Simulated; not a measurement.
# ¹⁷O MAS NMR of K₂SO₃ at two fields

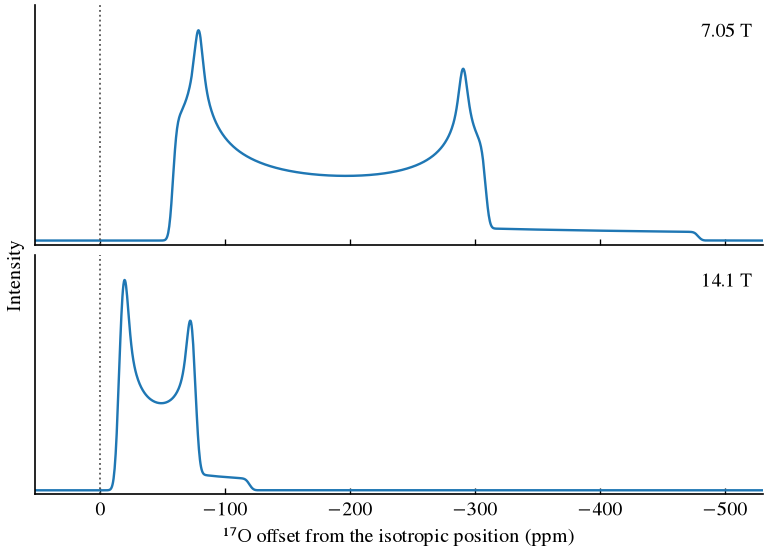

K₂SO₃ in the trigonal space group P3̄m1. The field gradients at the nuclei come from a PBE calculation by the program. ¹⁷O has spin 5/2. Drawn is its central transition under fast spinning, to second order in the quadrupolar coupling, with 5.8 ppm of broadening; dotted lines mark the isotropic shift.

| site | neighbours | atoms in the computed cell | C_Q (MHz) | η |
| --- | --- | --- | --- | --- |
| O | one S and five K at 1.54 to 3.24 Å | 6 | 7.27 | 0.08 |

One site gives one such line: its steps and horns come from crystallites in all orientations, not from several sites. The second-order effect pulls the line to the right of its isotropic position, the centre of gravity of O by 191.6 ppm at 7.05 T and by 47.9 ppm at 14.1 T. In ppm it falls with the square of the field, so the line also narrows by the same factor, 4.0. The run says nothing on whether this crystal structure is the stable one.

Measured cost: 2.9 s on 4 threads of Arm Neoverse V1, shared host (SCF and fields at the nuclei, PBE, K2SO3, 12 atoms, k-mesh 4×4×3, cutoff 420 eV).
